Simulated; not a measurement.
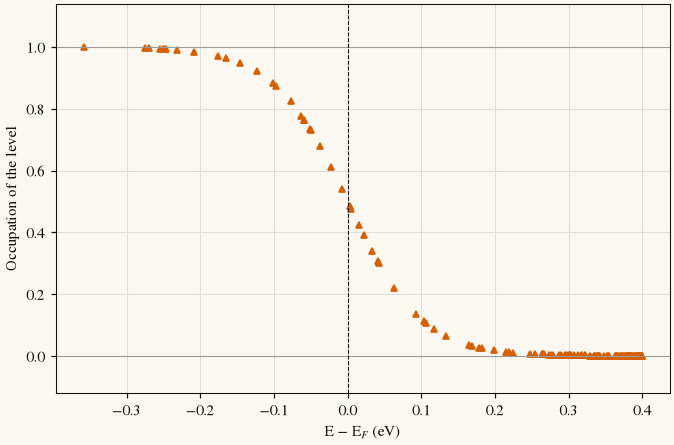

Occupations of the one-electron levels of the k mesh against their energy, from a run on GdTl, space group Pm-3m (No. 221), 4 atoms in the cell, with the program.

Name the smearing function and its width.

Fermi-Dirac smearing with a width of 0.05 eV. The occupations stay between 0 and 1 and have long exponential tails; the slope at the Fermi level is 1/(4 × width).

The run behind this (4 atoms in its input) took 49 s on one thread of Arm Neoverse N1. The host was shared, and the program was a development build.
